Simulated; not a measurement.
# H₆N₂OSi: one molecule under many settings, part 2 of 2

Gaussian basis; the settings change from run to run. The steps go on from the part before.

## Step 7: LC-wPBE/def2-SVP

Set apart from the defaults: density fitting with def2-universal-jkfit.

Contents of in.yaml:

```yaml
crystal:
  periodic: [false, false, false]
  atoms:
    - {symbol: N, position_ang: [-0.775535, 1.215480, -0.137810]}
    - {symbol: Si, position_ang: [0.492311, 0.085704, 0.087115]}
    - {symbol: N, position_ang: [-0.248621, -1.249752, 0.847387]}
    - {symbol: O, position_ang: [1.206673, -0.118292, -1.384198]}
    - {symbol: H, position_ang: [-0.620723, 2.036293, -0.700217]}
    - {symbol: H, position_ang: [-1.413152, 1.405270, 0.618246]}
    - {symbol: H, position_ang: [1.642698, 0.459522, 0.943974]}
    - {symbol: H, position_ang: [-1.123508, -1.625046, 0.519727]}
    - {symbol: H, position_ang: [0.302266, -1.942947, 1.325325]}
    - {symbol: H, position_ang: [0.620792, -0.317431, -2.116650]}
basis:
  gaussian: {orbitals: def2-SVP, fitting: {mean_field: def2-universal-jkfit}}
hamiltonian: {xc: {name: LC-wPBE}}
output: {forces: true}
```

Command:

```console
$ dft run in.yaml --threads 2 --pin off --events-out ev --progress --plain --max-ram 32768MiB --backend cpu
```

The log of the run (excerpt; [...] marks lines left out):

```text
Functional definition: LC-wPBE
  name "LC-wPBE"
  cite "Vydrov & Scuseria, J. Chem. Phys. 125, 234109 (2006) doi:10.1063/1.2409292"
  cite "Heyd & Scuseria, J. Chem. Phys. 120, 7274 (2004) doi:10.1063/1.1668634"
  cite "Ernzerhof & Perdew, J. Chem. Phys. 109, 3313 (1998) doi:10.1063/1.476928"
  cite "Perdew, Burke & Ernzerhof, Phys. Rev. Lett. 77, 3865 (1996) doi:10.1103/PhysRevLett.77.3865"
  parent pbe
[...]
467 factors; integrals over basis functions are off by at most 3.2e-1 eV
467 factors; integrals over basis functions are off by at most 1.5e-6 eV
[...]
mean field -12993.55306167 eV, -477.5042676698 hartree, gradient 5.9e-5 eV, S^2 0.000000; 0 other end points of the search recorded, 0 dependent functions left out
[...]
reference -12993.55306168 eV, -477.5042676700 hartree; 21, 21 occupied and 69, 69 virtual orbitals, 467 factors
Total energy: -12993.55306168 eV, -477.5042676700 hartree
Atom 0 at    -0.775535     1.215480    -0.137810 Å, force    -0.060106    -0.007839    -0.077105 eV/Å
Atom 1 at     0.492311     0.085704     0.087115 Å, force     0.087490     0.170118     0.448381 eV/Å
Atom 2 at    -0.248621    -1.249752     0.847387 Å, force    -0.009763    -0.032052     0.033493 eV/Å
Atom 3 at     1.206673    -0.118292    -1.384198 Å, force     0.308834    -0.092781    -0.421439 eV/Å
Atom 4 at    -0.620723     2.036293    -0.700217 Å, force     0.023963     0.239459    -0.180112 eV/Å
Atom 5 at    -1.413152     1.405270     0.618246 Å, force    -0.209565     0.035457     0.200657 eV/Å
Atom 6 at     1.642698     0.459522     0.943974 Å, force     0.050556     0.015880     0.050779 eV/Å
Atom 7 at    -1.123508    -1.625046     0.519727 Å, force    -0.266315    -0.096555    -0.078428 eV/Å
Atom 8 at     0.302266    -1.942947     1.325325 Å, force     0.156753    -0.200916     0.169840 eV/Å
Atom 9 at     0.620792    -0.317431    -2.116650 Å, force    -0.081848    -0.030771    -0.146065 eV/Å
Dipole moment:    -0.434640    -0.073360    -0.052105 e Å
```

It took 2.7 s on 2 threads, shared host.

Largest force 0.531 eV/Å, dipole 2.13 D.

## Step 8: SPW92/cc-pVTZ

Set apart from the defaults: atoms shaken by 0.03 Å.

Contents of in.yaml:

```yaml
crystal:
  periodic: [false, false, false]
  atoms:
    - {symbol: N, position_ang: [-0.849971, 1.215930, -0.179937]}
    - {symbol: Si, position_ang: [0.488627, 0.085851, 0.072221]}
    - {symbol: N, position_ang: [-0.274817, -1.246316, 0.863997]}
    - {symbol: O, position_ang: [1.215189, -0.147297, -1.381105]}
    - {symbol: H, position_ang: [-0.578042, 2.007565, -0.735632]}
    - {symbol: H, position_ang: [-1.458217, 1.419753, 0.665273]}
    - {symbol: H, position_ang: [1.659206, 0.443719, 0.935669]}
    - {symbol: H, position_ang: [-1.120850, -1.627415, 0.532568]}
    - {symbol: H, position_ang: [0.293904, -1.933096, 1.317841]}
    - {symbol: H, position_ang: [0.640265, -0.319531, -2.095717]}
basis:
  gaussian: {orbitals: cc-pVTZ}
hamiltonian: {xc: {name: SPW92}}
output: {forces: true}
```

The command is unchanged.

The log of the run (excerpt; [...] marks lines left out):

```text
Functional definition: SPW92
  name "SPW92"
  cite "Dirac, Proc. Camb. Phil. Soc. 26, 376 (1930) doi:10.1017/S0305004100016108"
  cite "Slater, Phys. Rev. 81, 385 (1951) doi:10.1103/PhysRev.81.385"
  cite "Perdew & Wang, Phys. Rev. B 45, 13244 (1992) doi:10.1103/PhysRevB.45.13244"
[...]
1152 factors; their error is unknown
[...]
mean field -12936.47098788 eV, -475.4065401496 hartree, gradient 2.2e-5 eV, S^2 0.000000; 0 other end points of the search recorded, 0 dependent functions left out
[...]
reference -12936.47102345 eV, -475.4065414569 hartree; 21, 21 occupied and 187, 187 virtual orbitals, 1152 factors
Total energy: -12936.47102345 eV, -475.4065414569 hartree
Atom 0 at    -0.849971     1.215930    -0.179937 Å, force     0.271897    -1.367752     1.520511 eV/Å
Atom 1 at     0.488627     0.085851     0.072221 Å, force    -1.244301     0.135299     0.625209 eV/Å
Atom 2 at    -0.274817    -1.246316     0.863997 Å, force     1.178799     1.426200    -0.040447 eV/Å
Atom 3 at     1.215189    -0.147297    -1.381105 Å, force     1.283883     0.465166     1.336629 eV/Å
Atom 4 at    -0.578042     2.007565    -0.735632 Å, force    -0.201917     0.798103    -0.136832 eV/Å
Atom 5 at    -1.458217     1.419753     0.665273 Å, force     0.979480    -0.043211    -1.400689 eV/Å
Atom 6 at     1.659206     0.443719     0.935669 Å, force    -0.079618     0.056422    -0.026143 eV/Å
Atom 7 at    -1.120850    -1.627415     0.532568 Å, force    -1.348298    -0.534097    -0.548398 eV/Å
Atom 8 at     0.293904    -1.933096     1.317841 Å, force     0.435198    -0.517679     0.375320 eV/Å
Atom 9 at     0.640265    -0.319531    -2.095717 Å, force    -1.275121    -0.418451    -1.705160 eV/Å
Dipole moment:    -0.331833    -0.059320    -0.038588 e Å
```

Wall time 4.7 s (2 threads, shared host); peak memory 0.25 GiB.

Largest force 2.170 eV/Å, dipole 1.63 D.

## Step 9: revPBE/def2-mTZVPP

Set apart from the defaults: D4 dispersion.

Contents of in.yaml:

```yaml
crystal:
  periodic: [false, false, false]
  atoms:
    - {symbol: N, position_ang: [-0.775535, 1.215480, -0.137810]}
    - {symbol: Si, position_ang: [0.492311, 0.085704, 0.087115]}
    - {symbol: N, position_ang: [-0.248621, -1.249752, 0.847387]}
    - {symbol: O, position_ang: [1.206673, -0.118292, -1.384198]}
    - {symbol: H, position_ang: [-0.620723, 2.036293, -0.700217]}
    - {symbol: H, position_ang: [-1.413152, 1.405270, 0.618246]}
    - {symbol: H, position_ang: [1.642698, 0.459522, 0.943974]}
    - {symbol: H, position_ang: [-1.123508, -1.625046, 0.519727]}
    - {symbol: H, position_ang: [0.302266, -1.942947, 1.325325]}
    - {symbol: H, position_ang: [0.620792, -0.317431, -2.116650]}
basis:
  gaussian: {orbitals: def2-mTZVPP}
hamiltonian: {xc: {name: revPBE}, dispersion: d4}
```

Same command.

The log of the run:

```text
Functional definition: revPBE
  name "revPBE"
  cite "Zhang & Yang, Phys. Rev. Lett. 80, 890 (1998) doi:10.1103/PhysRevLett.80.890"
  cite "Perdew, Burke & Ernzerhof, Phys. Rev. Lett. 77, 3865 (1996) doi:10.1103/PhysRevLett.77.3865"
  parameter kappa = 1.245
  parameter beta = 0.06672455060314922
  exchange = pbe_x(kappa = kappa, mu = beta*pi^2/3)
  correlation = pbe_c(beta = beta)
1051 factors; their error is unknown
mean field evaluation 1: about -12985.1551 eV, gradient 1.0e2 eV
mean field evaluation 2: about -12933.5041 eV, gradient 1.8e2 eV
mean field evaluation 4: about -13003.8858 eV, gradient 1.5e1 eV
mean field evaluation 8: about -13004.2764 eV, gradient 2.2e-1 eV
mean field evaluation 16: about -13004.2596 eV, gradient 5.8e-5 eV
mean field -13004.25959395 eV, -477.8977254738 hartree, gradient 5.8e-5 eV, S^2 0.000000; 0 other end points of the search recorded, 0 dependent functions left out
reference -13004.25963334 eV, -477.8977269216 hartree; 21, 21 occupied and 108, 108 virtual orbitals, 1051 factors
Total energy: -13004.83704037 eV, -477.9189462384 hartree
```

Run time: 3.8 s. Hardware: 2 threads, shared host.

## Step 10: rPW86-PBE/6-31++G**

Options: charge +1, multiplicity 2, D3(BJ) dispersion, high accuracy, the search for lower states set to full.

in.yaml: that of step 9 with these lines changed.

```diff
@@ -14,3 +14,8 @@
 basis:
-  gaussian: {orbitals: def2-mTZVPP}
-hamiltonian: {xc: {name: revPBE}, dispersion: d4}
+  gaussian: {orbitals: "6-31++G**"}
+total_charge: 1
+magnetization: {spin_polarized: true, initial_magnetization: 1}
+hamiltonian: {xc: {name: rPW86-PBE}, dispersion: d3bj}
+accuracy: high
+scf: {lower_state_search: full}
+output: {forces: true}
```

The command is unchanged.

The log of the run (excerpt; [...] marks lines left out):

```text
Functional definition: rPW86-PBE
  name "rPW86-PBE"
  cite "Murray, Lee & Langreth, J. Chem. Theory Comput. 5, 2754 (2009) doi:10.1021/ct900365q"
  cite "Perdew, Burke & Ernzerhof, Phys. Rev. Lett. 77, 3865 (1996) doi:10.1103/PhysRevLett.77.3865"
  parent pbe
[...]
2488 factors; integrals over basis functions are off by at most 3.9e-9 eV
[...]
mean field -13014.09859197 eV, -478.2593019819 hartree, gradient 1.6e-8 eV, S^2 0.753744; 7 other end points of the search recorded, 0 dependent functions left out
[...]
reference -13014.09861633 eV, -478.2593028774 hartree; 21, 20 occupied and 95, 96 virtual orbitals, 2488 factors
Total energy: -13014.28136833 eV, -478.2660188892 hartree
Atom 0 at    -0.775535     1.215480    -0.137810 Å, force    -0.418642     0.346953     0.302097 eV/Å
Atom 1 at     0.492311     0.085704     0.087115 Å, force     2.426734     0.784468    -0.046081 eV/Å
Atom 2 at    -0.248621    -1.249752     0.847387 Å, force    -0.682327    -0.507039     0.355674 eV/Å
Atom 3 at     1.206673    -0.118292    -1.384198 Å, force     0.267825    -0.351862     0.184330 eV/Å
Atom 4 at    -0.620723     2.036293    -0.700217 Å, force     0.107650     0.708418    -0.418407 eV/Å
Atom 5 at    -1.413152     1.405270     0.618246 Å, force    -0.952608     0.078913     0.328300 eV/Å
Atom 6 at     1.642698     0.459522     0.943974 Å, force    -0.113750     0.211718     0.030798 eV/Å
Atom 7 at    -1.123508    -1.625046     0.519727 Å, force    -0.738328    -0.459904    -0.170794 eV/Å
Atom 8 at     0.302266    -1.942947     1.325325 Å, force     0.428180    -0.601030     0.453304 eV/Å
Atom 9 at     0.620792    -0.317431    -2.116650 Å, force    -0.324734    -0.210637    -1.019220 eV/Å
Dipole moment:    -0.705727    -0.067227     0.237737 e Å
```

It took 74 s on 2 threads, shared host; peak memory 0.79 GiB.

Largest force 2.551 eV/Å, ⟨S²⟩ 0.754.

## Step 11: The runs in one table

```
              level  charge  multiplicity  geometry  functions  energy (eV)   time
 wB97M-V/cc-pVTZ-DK       0             1   relaxed        208   -13024.918   69 s
 PBE0-DH/def2-TZVPP       0             1    shaken        219   -12997.550   39 s
  BHLYP/def2-mTZVPP      -1             2   relaxed        129   -13001.936   31 s
       BHLYP/6-31G*       1             2   relaxed         76   -13009.822   30 s
      PBE/6-31++G**       0             1    shaken        116   -12990.545  3.3 s
   LC-wPBE/def2-SVP       0             1   relaxed         90   -12993.553  2.7 s
      SPW92/cc-pVTZ       0             1    shaken        208   -12936.471  4.7 s
 revPBE/def2-mTZVPP       0             1   relaxed        129   -13004.837  3.8 s
rPW86-PBE/6-31++G**       1             2   relaxed        116   -13014.281   74 s
```

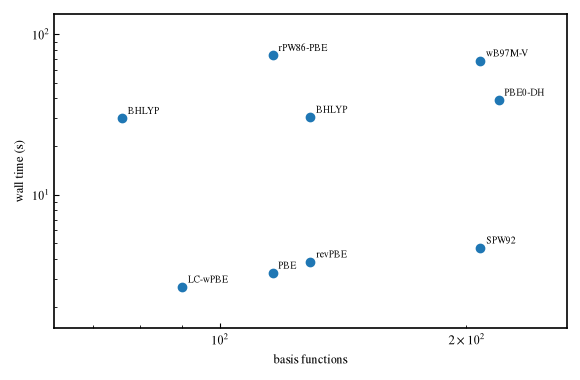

Wall time against the number of basis functions (shared host).

## Step 12: Summary of results

What follows sums up all 2 parts.

| quantity | value |
| --- | --- |
| runs | 9 |
| quickest | LC-wPBE/def2-SVP, 2.7 s |
| slowest | rPW86-PBE/6-31++G**, 74 s |
| spread of total energies, same state and geometry | 31.4 eV |

rPW86-PBE/6-31++G** took 28 times as long as LC-wPBE/def2-SVP. The jobs differ in tasks and options as well as level. The totals spread over 31 eV; they can't be compared across methods or bases. Some of these runs are scalar-relativistic and others not, which shifts the totals of all-electron atoms past neon by eV; core potentials, where a basis has them, take the core out of the total altogether. At the PBE0-D4/def2-TZVP geometry and in the same state, runs without warnings or point charges leave forces up to 0.53 eV/Å (LC-wPBE/def2-SVP), against 28.4 eV/Å where the atoms were moved.
